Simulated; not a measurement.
The system is Rb2CoF4, space group I4/mmm.

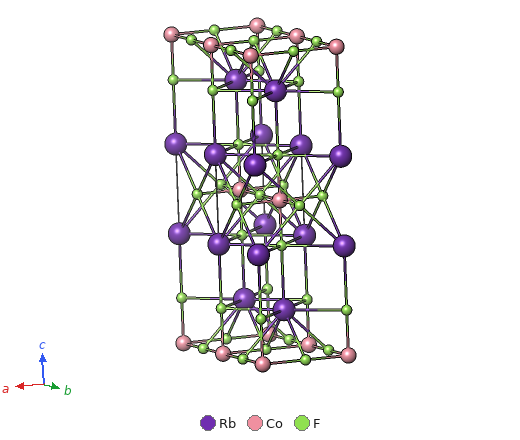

The structure (rubidium purple, cobalt pink, fluorine green). 1×2×1 conventional cells are drawn. Some periodic images of atoms are drawn too.

```yaml
crystal:
  lattice:
    - [-2.10187, 2.10187, 6.93897]
    - [2.10187, -2.10187, 6.93897]
    - [2.10187, 2.10187, -6.93897]
  atoms:
    - { symbol: Rb, position: [0.64525, 0.64525, 0.00000] }
    - { symbol: Rb, position: [0.35475, 0.35475, 0.00000] }
    - { symbol: Co, position: [0.00000, 0.00000, 0.00000] }
    - { symbol: F, position: [0.00000, 0.50000, 0.50000] }
    - { symbol: F, position: [0.50000, 0.00000, 0.50000] }
    - { symbol: F, position: [0.85329, 0.85329, 0.00000] }
    - { symbol: F, position: [0.14671, 0.14671, 0.00000] }
```

Level of theory: PBE with U = 3.5 eV on Co d; plane-wave spin-polarised DFT, collinear, PAW, self-consistent single point; PAW set soft_1. Settings: cutoff 420 eV, 8×8×8 k-mesh, Fermi-Dirac occupations, smearing width 0.05 eV, search for lower states off, initial order ferro +, supercell matrix ([1, 0, 0], [0, 1, 0], [0, 0, 1]), start orbitals matrices of the lowest run, PAW set soft 1, starting moments 0 0 3 0 0 0 0 μB. The run is spin-polarised. Functional: PBE with U = 3.5 eV on Co d. The cell is a computed entry of a database, at its computed volume; whether it is the phase that this substance takes at low temperature was not checked, so the results belong to this structure alone. The program's own search for lower states was off in the run that this rests on.

What does the calculation give for the site moment?

The site moments add up to 2.78 μB, near the cell's 3.00 μB; the rest lies between the atoms. Symmetry leaves 4 kinds of site among the 7 atoms, and equivalent atoms carry values of equal size. Of the site moment by atom, the largest in size is 2.61 μB, on Co3.

Site moment by atom:

| atom | site moment (μB) |
| --- | --- |
| Rb1 | 0.00 |
| Rb2 | 0.00 |
| Co3 | 2.61 |
| F4 | 0.05 |
| F5 | 0.05 |
| F6 | 0.03 |
| F7 | 0.03 |

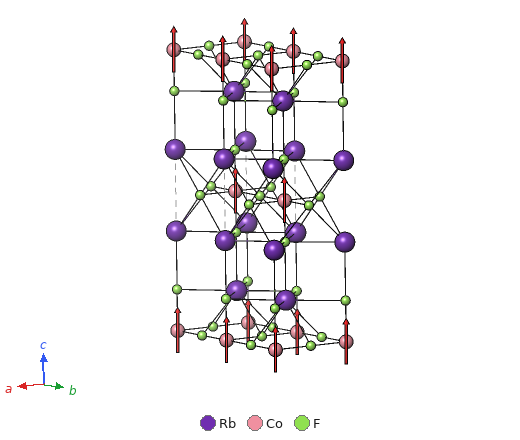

Site moment as arrows, the longest 2.61 μB. Up and down stand for the sign. Arrows give size and sign along the axis of quantisation, drawn up and down the page. 1×2×1 conventional cells are drawn.

Run time: 23 s on 8 threads of Arm Neoverse V2, shared host (SCF, PBE+U, spin-polarised, Rb2CoF4, 7 atoms, k-mesh 8×8×8, cutoff 420 eV).

[Logs and program files are shortened in this print: banners, set-up blocks, solver, clock and traceback lines can be left out without a mark of their own.]

[Logs are printed without paths, hosts, clocks, repeated set-up lines and the standing remarks that a program may print on its own settings, such as how far it seeks lower states.]

[Hosts, paths, dates, database ids (printed as entryN), source tags and the programs' standing remarks are cut or masked in the printed files.]

[Where a cell is said to come from a database of computed structures, the database is the Materials Project.]
